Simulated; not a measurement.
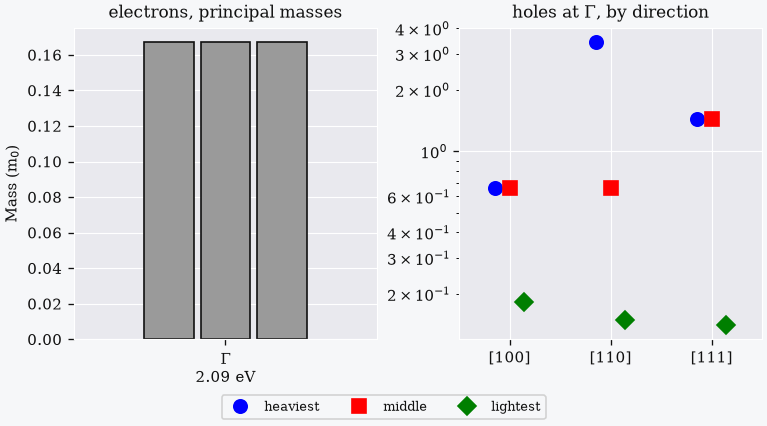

Effective masses at the band extrema of zincblende ZnS, space group F-43m, 2 atoms in the primitive cell, in a cell relaxed beforehand (cubic a = 5.356 Å), in units of the free-electron mass, from finite differences of the levels. Left, the three principal masses of each conduction valley, with its energy above the valence top; right, the masses of the bands that meet at the valence top.

Computed with an electronic-structure code: PBEsol, all-electron LAPW, no spin polarisation, no spin-orbit coupling, 8×8×8 k mesh, fixed occupations.

What are the masses of the lowest valley?

It lies at Γ, 2.09 eV above the valence top, and is isotropic with m* = 0.167.

How do the hole masses depend on direction?

Along [100] 0.661, 0.661 and 0.182; along [110] 3.44, 0.661 and 0.149; along [111] 1.43, 1.43 and 0.14.

LDA, GGA and most meta-GGA functionals understate gaps. Without spin-orbit coupling the bands that meet at the top aren't the heavy and light holes of experiment. An understated gap makes light masses too light.

Timing: a run of the calculation behind this (2 atoms in its input) took 8 s on one thread of Arm Neoverse V2, with a peak memory of 0.26 GiB. Command: `dft run input.yaml --threads 1 --pin off --max-ram 3072MiB --backend cpu --events-out ev --progress --plain --runs-dir out`. The host was shared, and the program was a development build.
